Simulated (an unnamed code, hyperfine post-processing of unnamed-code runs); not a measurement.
**Fermi-contact shifts in Li2MnO3**

Aim: the shifts that the unpaired electrons of Mn give to the NMR lines of 7Li and 17O in Li2MnO3 at 340 K.

**The experiment to be reproduced.** Weiss constant -34 K, 6Li shift 734 ppm at 323 K, 6Li shift 755 ppm at 323 K and 6Li shift 1461 ppm at 323 K, in “Optimizing the Ueff value for DFT+U calculation of paramagnetic solid-state NMR shifts by double Fermi-contact-shift verification” (2019; arXiv:1907.10276), quoting earlier work.

Method: DFT, PBEsol+U, plane-wave PAW, default files (PAW set soft_2), collinear spin, scalar-relativistic, in the unnamed code.

This is a report of a sequence of runs, with most program output left out.

### Step 1. The starting structure

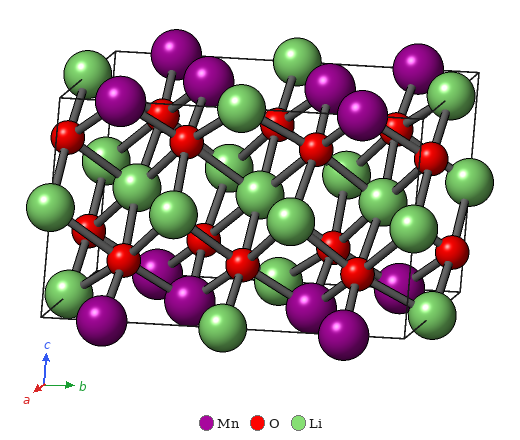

The cell as given, slightly off an axis (manganese purple, oxygen red, lithium green). This picture shows the conventional cell, with its axes. Some periodic images of atoms are drawn too.

### Step 2. The ferromagnetic state

With all Mn moments parallel, the spin density at each nucleus is that of the fully magnetised paramagnet. A Hubbard U holds the open shell closer to the ion than the plain functional does, which changes how much spin reaches the ligands.

Input file input.yaml:

```yaml
crystal:
  lattice:
    - [2.4583, -4.25325, 0.0]
    - [2.4583, 4.25325, 0.0]
    - [-1.6627116951, 0.0, 4.7278458846]
  atoms:
    - { symbol: Mn, position: [0.1670874961, 0.8329125039, 0.0], spin: 3.0 }
    - { symbol: Mn, position: [0.8329125039, 0.1670874961, 0.0], spin: 3.0 }
    - { symbol: O, position: [0.575352386, 0.9320316261, 0.2241777847] }
    - { symbol: O, position: [0.0679683739, 0.424647614, 0.7758222153] }
    - { symbol: O, position: [0.424647614, 0.0679683739, 0.7758222153] }
    - { symbol: O, position: [0.9320316261, 0.575352386, 0.2241777847] }
    - { symbol: O, position: [0.7800712073, 0.7800712073, 0.7725253311] }
    - { symbol: O, position: [0.2199287927, 0.2199287927, 0.2274746689] }
    - { symbol: Li, position: [0.6614475193, 0.3385524807, 0.5] }
    - { symbol: Li, position: [0.3385524807, 0.6614475193, 0.5] }
    - { symbol: Li, position: [0.0, 0.0, 0.5] }
    - { symbol: Li, position: [0.5, 0.5, 0.0] }
magnetization:
  spin_polarized: true
kpoints:
  mp_grid: { grid: [5, 5, 5] }
scf:
  lower_state_search: "off"
  occupations: { method: fermi_dirac, width: 0.02 }
hamiltonian:
  xc: pbesol
  hubbard: [{ species: Mn, l: d, u_eff: 3.9 }]
output:
  efg:
    contact_densities: true
    quadrupole_moments_barn: { Mn: 0.33, O: -0.02558, Li: -0.0401 }
  forces: false
  write_density: true
  write_potential: true
  elf: true
  volumetric_format: npy
```

Command:

```sh
$ dft run input.yaml --threads 4 --pin off --max-ram 8192MiB --backend cpu --events-out ev --progress --plain --runs-dir out
```

Run time: 34 s. Hardware: 4 threads of Intel Xeon at 2.80GHz (Skylake/Cascade Lake), shared host; peak memory 0.78 GiB; 92 s of CPU time.

The cell holds 6.00 μB on 2 Mn, so S = 1.50. The contact field is B = (2μ₀/3) μB ρ_s, 7.769 T for 1 e/Å³, and A_iso = γB/(2πS) sums over all ions. The valence part leaves out the polarisation of the shells that the files keep in the core (H has none; for Li and Na most or all inner electrons count as valence):

```
 site  atom  atoms in cell                                       links to Mn  field (T)  valence part (T)  A_iso (MHz)
Li(1)     9              2  8 Mn through links of 91 to 95° (8) and 172° (4)      0.261             0.257         2.88
Li(2)    11              1  8 Mn through links of 91 to 95° (8) and 173° (4)      0.275             0.271         3.04
Li(3)    12              1                    6 Mn through links of 91° (12)      0.540             0.536         5.96
 O(1)     3              4                          bonded to 2 Mn at 1.90 Å      0.460           -0.0261        -1.77
 O(2)     7              2                          bonded to 2 Mn at 1.92 Å      0.300            -0.139        -1.16
```

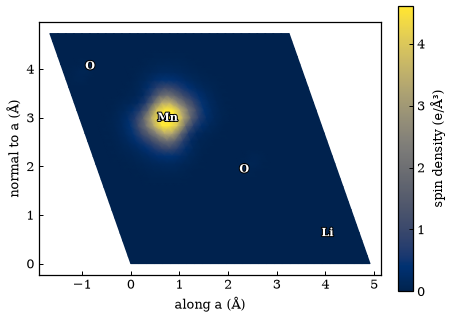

Spin density in the ac plane of the conventional cell at fractional y = 0.161, with atoms of Mn and O and Li within 0.2 Å of it. The map starts off the cell's origin, so that atoms lie inside it.

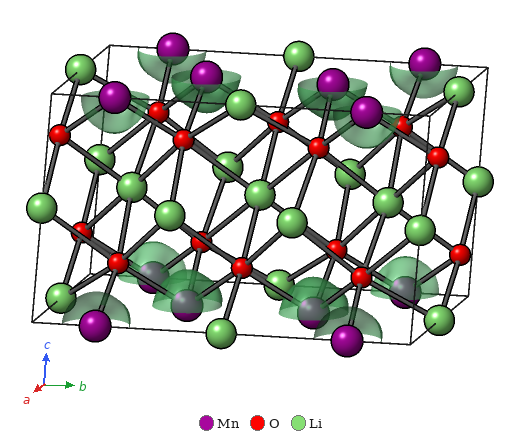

Surface of spin density = 0.42 e/Å³, which holds about 70 % of the integral of its size.

### Step 3. One ion reversed at a time

Above the ordering point the moments are not free: their couplings set the Weiss constant, which scales every shift. Reversing one ion measures these couplings, and shows at once how much of each shift that ion sends.

Changes to input.yaml since step 2:

```diff
@@ -6,4 +6,4 @@
   atoms:
-    - { symbol: Mn, position: [0.1670874961, 0.8329125039, 0.0], spin: 3.0 }
-    - { symbol: Mn, position: [0.8329125039, 0.1670874961, 0.0], spin: 3.0 }
+    - { symbol: Mn, position: [0.1670874961, 0.8329125039, 0.0], spin: -2.7 }
+    - { symbol: Mn, position: [0.8329125039, 0.1670874961, 0.0], spin: 2.7 }
     - { symbol: O, position: [0.575352386, 0.9320316261, 0.2241777847] }
@@ -33,5 +33 @@
   forces: false
-  write_density: true
-  write_potential: true
-  elf: true
-  volumetric_format: npy
```

Run time: 50 s. Hardware: 4 threads; peak memory 0.72 GiB; 1.9 min of CPU time.

The parallel state has -11918.5772 eV at zero smearing. Each flip reverses one ion with all its periodic images. It gives an energy and, by half the change of the contact field, the share of that set of ions in each shift at 340 K (ppm; atoms of one site can get unlike shares):

```
atom reversed  energy (eV)  change (meV)      Li(1)  Li(2)  Li(3)       O(1)  O(2)
          Mn1  -11918.5524          24.8  341 / 441    412    808  572 / 805   449
```

In mean-field theory Θ = ΔE (S + 1) / (6 S k_B): Θ = 80 K. Couplings between an ion and its own images are missing, but in this cell they lie beyond the nearest magnetic neighbours. The measured Θ = -34 K is used for the shifts.

### Step 4. Other levels of theory

Spin transfer to the ligands hangs on how far the functional delocalises the open shell, so other levels show how much the fields depend on it.

Contact fields (T) with all moments parallel; times on 4 threads of Intel Xeon at 2.80GHz (Skylake/Cascade Lake), shared host. B3LYP ran on a 4×4×3 mesh, against 5×5×5 for the first row. Each level takes the cutoff that its files ask for.

```
              level  moment (μB)   time  Li(1)  Li(2)  Li(3)   O(1)   O(2)
PBEsol +U Mn 3.9 eV         6.00   34 s  0.261  0.275  0.540  0.460  0.300
             r2SCAN         6.00   57 s  0.255  0.262  0.523   1.38   1.27
  r2SCAN +U Mn 2 eV         6.00   52 s  0.222  0.232  0.479   1.03  0.931
              B3LYP         6.00  2 min  0.244  0.250  0.504  0.839  0.728
```

### Step 5. Shifts at temperature

The shift is δ = B · g μB (S + 1) / (3 k_B (T − Θ)) with g = 2; at 340 K and Θ = -34 K one tesla gives 2993 ppm. The anisotropy is a sum over point dipoles on the Mn ions, scaled alike; on atoms bound to Mn, spin in their own p shell adds an anisotropy that this leaves out.

| site | nucleus | δ_iso (ppm) | with Θ = 0 | with the calculated Θ | reduced anisotropy (ppm) | asymmetry |
| --- | --- | --- | --- | --- | --- | --- |
| Li(1) | 7Li | 781 | 859 | 1120 | 1280 | 0.21 |
| Li(2) | 7Li | 824 | 906 | 1190 | 1390 | 0.62 |
| Li(3) | 7Li | 1620 | 1780 | 2330 | -1840 | 0.02 |
| O(1) | 17O | 1380 | 1510 | 1980 | -2300 | 0.43 |
| O(2) | 17O | 898 | 988 | 1290 | -2240 | 0.49 |

The reduced anisotropy is δ_zz − δ_iso, with zz the principal value farthest from δ_iso.

7Li MAS at 11.7 T (193.6 MHz), 40 kHz, 340 K; contact and dipolar shift alone, no orbital or quadrupolar part; the isotropic lines and the strongest sidebands, 30 of 43 lines. NMR lines, with heights relative to the strongest:

| position (ppm) | label | intensity |
| --- | --- | --- |
| -45.0 | Li(1) -4 | 14 |
| -2.4 | Li(2) -4 | 17 |
| 161.5 | Li(1) -3 | 55 |
| 204.2 | Li(2) -3 | 23 |
| 368.1 | Li(1) -2 | 100 |
| 377.4 | Li(3) -6 | 12 |
| 410.8 | Li(2) -2 | 28 |
| 574.7 | Li(1) -1 | 62 |
| 617.3 | Li(2) -1 | 26 |
| 781.3 | Li(1) centre | 39 |
| 790.6 | Li(3) -4 | 11 |
| 823.9 | Li(2) centre | 24 |
| 987.9 | Li(1) +1 | 24 |
| 1030.5 | Li(2) +1 | 20 |
| 1194.5 | Li(1) +2 | 36 |
| 1203.8 | Li(3) -2 | 17 |
| 1237.1 | Li(2) +2 | 10 |
| 1401.1 | Li(1) +3 | 30 |
| 1410.3 | Li(3) -1 | 14 |
| 1443.7 | Li(2) +3 | 16 |
| 1607.7 | Li(1) +4 | 34 |
| 1616.9 | Li(3) centre | 7.9 |
| 1650.3 | Li(2) +4 | 16 |
| 1814.3 | Li(1) +5 | 20 |
| 1823.5 | Li(3) +1 | 14 |
| 1856.9 | Li(2) +5 | 13 |
| 2030.1 | Li(3) +2 | 24 |
| 2236.7 | Li(3) +3 | 39 |
| 2443.3 | Li(3) +4 | 31 |
| 2649.9 | Li(3) +5 | 9.4 |

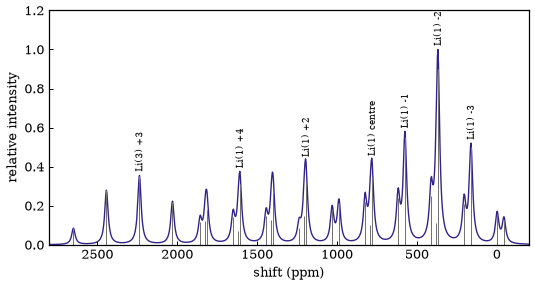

The NMR spectrum, broadened with Lorentzians of width 26 ppm; bars mark the lines.

17O MAS at 11.7 T (67.6 MHz), 40 kHz, 340 K; contact and dipolar shift alone, no orbital or quadrupolar part; lines under 1.5 % of the strongest are left out. NMR lines, with heights relative to the strongest:

```csv
position (ppm),label,intensity
-1584.1,O(1) -5,2.0
-1470.1,O(2) -4,3.6
-992.0,O(1) -4,8.0
-878.1,O(2) -3,10
-400.0,O(1) -3,22
-286.0,O(2) -2,22
192.1,O(1) -2,46
306.1,O(2) -1,19
784.2,O(1) -1,34
898.2,O(2) centre,28
1376.3,O(1) centre,54
1490.2,O(2) +1,49
1968.4,O(1) +1,100
2082.3,O(2) +2,21
2560.4,O(1) +2,45
2674.4,O(2) +3,5.7
3152.5,O(1) +3,11
3744.6,O(1) +4,2.4
```

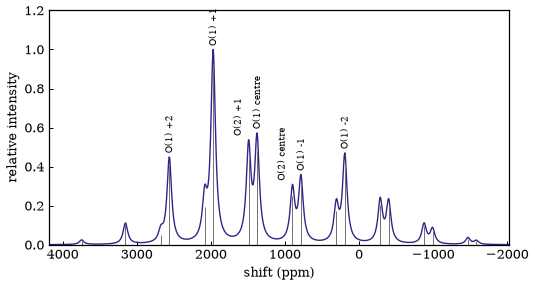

The NMR spectrum, broadened with Lorentzians of width 74 ppm; bars mark the lines.

### Step 6. A run that failed

One trial run was spoilt on purpose (a moment without spin polarisation).

Changes to input.yaml since step 3:

```diff
@@ -6,4 +6,4 @@
   atoms:
-    - { symbol: Mn, position: [0.1670874961, 0.8329125039, 0.0], spin: -2.7 }
-    - { symbol: Mn, position: [0.8329125039, 0.1670874961, 0.0], spin: 2.7 }
+    - { symbol: Mn, position: [0.1670874961, 0.8329125039, 0.0], spin: 2.0 }
+    - { symbol: Mn, position: [0.8329125039, 0.1670874961, 0.0], spin: 3.0 }
     - { symbol: O, position: [0.575352386, 0.9320316261, 0.2241777847] }
@@ -18,4 +18,2 @@
     - { symbol: Li, position: [0.5, 0.5, 0.0] }
-magnetization:
-  spin_polarized: true
 kpoints:
@@ -25,2 +23,3 @@
   occupations: { method: fermi_dirac, width: 0.02 }
+  max_iter: 50
 hamiltonian:
@@ -32,2 +31,2 @@
     quadrupole_moments_barn: { Mn: 0.33, O: -0.02558, Li: -0.0401 }
-  forces: false
+  forces: true
```

Elapsed: 0.06 s, on 4 threads; peak memory 0.054 GiB.

The program refused it. It gives no fields.

### Step 7. Against experiment

```csv
quantity,T (K),measured,calculated
Weiss constant (K),-,-34,80
6Li shift of Li(1) (ppm),323,734,819
6Li shift of Li(2) (ppm),323,755,863
6Li shift of Li(3) (ppm),323,1461,1690
```

Shifts are scaled to the temperature of each measurement with the measured Θ. Measured shifts also hold the orbital part, which is left out here. Where the paper names no sites, lines are matched to sites by their order.

### Step 8. Summary of results

| Quantity | Value |
| --- | --- |
| spin of Mn | 1.50 |
| Weiss constant, mean field (rough, not used) | 80 K |
| 7Li contact shift at 340 K, Θ = -34 K | 781, 824, 1620 ppm |
| 17O contact shift at 340 K, Θ = -34 K | 1380, 898 ppm |

**Reading.** At 340 K the Mn moments shift 7Li on Li(1) by 781 ppm, 7Li on Li(2) by 824 ppm, 7Li on Li(3) by 1620 ppm, 17O on O(1) by 1380 ppm and 17O on O(2) by 898 ppm, scaled with the measured Θ. Verdict, on shifts over 150 ppm: 6Li is off by +12 % to +16 %. The calculated Θ has the wrong sign against the measured -34 K, so the measured value scales the shifts. Over the levels shown that keep the moment, the field at Li(1) runs from 0.222 T (r2SCAN +U Mn 2 eV) to 0.261 T (PBEsol +U Mn 3.9 eV). 1 further run of this session (trial settings, or flips that did not finish) is not shown. All this holds only well above the ordering temperature and the strongest exchange, neither of which is computed. The orbital (chemical) shift and the pseudocontact shift from g anisotropy are not included. For anions bound to the magnetic ion the point-dipole anisotropy lacks the spin in their own p orbitals, and their lines are broad and relax fast. On O(1) and O(2) total and valence fields differ by over a quarter of the total (by up to 1.5 times the total); that core part hangs on the functional and on the program's treatment of the cores, and where it exceeds the total neither size nor sign of the shift is settled. The dipole sum is for a spherical crystallite; bulk susceptibility, which broadens real lines, and quadrupolar couplings are left out.

[Logs are printed without paths, hosts, clocks, repeated set-up lines and the standing remarks that a program may print on its own settings, such as how far it seeks lower states.]

[Hosts, paths, dates, database ids (printed as entryN), source tags and the programs' standing remarks are cut or masked in the printed files.]
